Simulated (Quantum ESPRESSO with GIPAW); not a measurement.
# ¹⁹F NMR spectrum of BaF₂, calculated

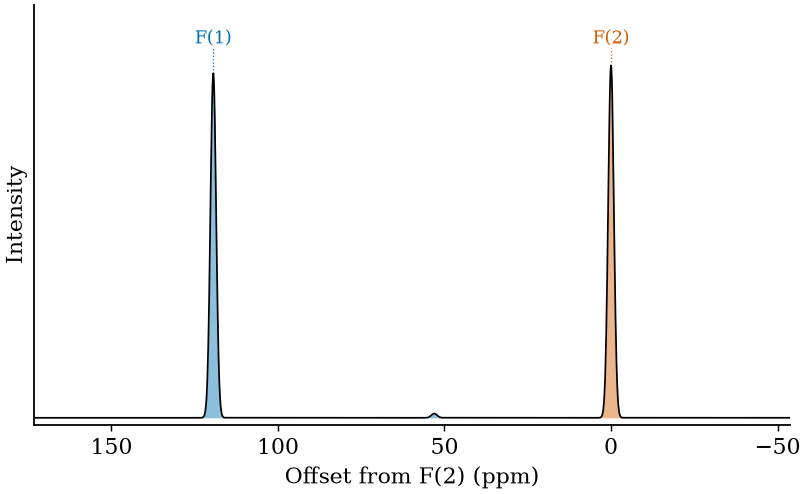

BaF₂ (space group P6₃/mmc, No. 194). Shieldings were computed by the GIPAW method with PBE in Quantum ESPRESSO, with the atoms as given. The axis gives shifts against the most shielded site, F(2), without a reference compound. The spectrum is drawn from the tensors for spinning at 50 kHz in 18.8 T, with lines 2.0 ppm wide; couplings between nuclei are left out.

| site | neighbours | atoms in the computed cell | offset (ppm) |
| --- | --- | --- | --- |
| F(1) | five Ba at 2.57 to 3.11 Å | 2 | 119.4 |
| F(2) | six Ba at 3.01 Å | 2 | 0.0 |

The areas stand as 1 : 1, as the numbers of atoms on the sites do. The scale runs to the left, so the line farthest to the right belongs to the most shielded site, F(2). This is not the usual form of BaF₂, which has the space group Fm3̄m.

Measured cost of this study's runs, whether or not they are used above (PBE, BaF2, 6 atoms, k-mesh 4×4×3, cutoff 55 Ry), all on 2 MPI ranks of Arm Neoverse V1, shared host:

| program | run | wall time |
| --- | --- | --- |
| Quantum ESPRESSO's pw.x | SCF | 29 s |
| Quantum ESPRESSO's gipaw.x | NMR shieldings | 3.6 min |

Each time is that of one step. Some steps read the files of earlier runs, which need not all be listed here.

[This study's Quantum ESPRESSO runs used a patched development version (8.0dev).]
